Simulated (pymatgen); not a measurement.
# SrIF seen with X-rays and with neutrons

SrIF (space group P4/nmm, No. 129); a = 4.276 Å and c = 8.979 Å (computed by DFT). Both patterns were computed from this one structure by kinematic theory, for Co Kα₁ radiation (1.7890 Å) and neutrons of 1.909 Å (nuclear scattering alone). The axis d doesn’t depend on the wavelength, so lines of the same planes stand at the same place.

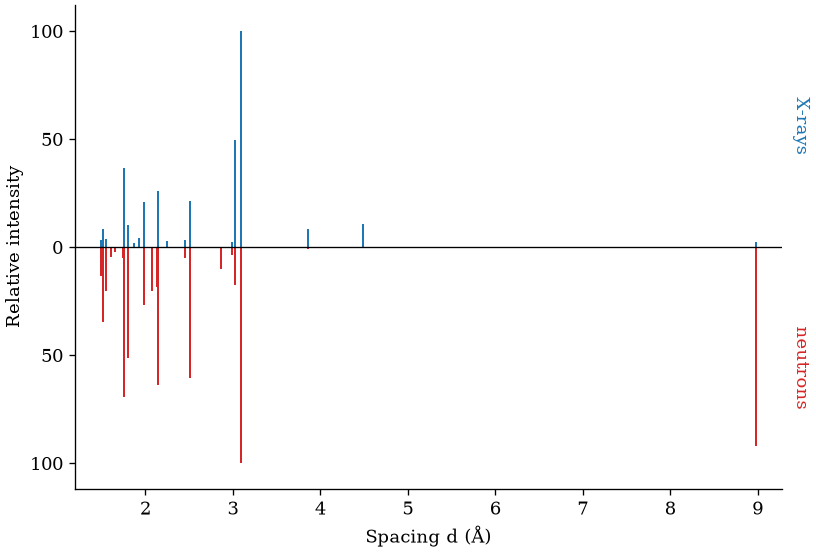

(102), at d = 3.096 Å, is the strongest line with both in the range shown. (001) goes from 2 % with X-rays to 92 % with neutrons. (110) goes from 50 % with X-rays to 18 % with neutrons. X-rays scatter from electrons, so I with 53 of them outweighs F with 9, and the atoms' scattering falls off towards small d. Neutrons scatter from nuclei, without such a fall-off, and with scattering lengths that have nothing to do with the number of electrons: 5.3 fm for I, 7.0 fm for Sr and 5.7 fm for F. The X-ray pattern was computed with the atoms at rest, the neutron pattern with B factors of 0.4 to 0.9 Å². Both patterns are scaled to their strongest line in the range shown; lines under about 2 % are missing. The run says nothing on whether this crystal structure is the stable one.

Run times and hardware (pymatgen, SrIF), all on 1 thread of Arm Neoverse V2, shared host:

| run | wall time |
| --- | --- |
| X-ray powder pattern | 1.2 s |
| neutron powder pattern | 1.4 s |
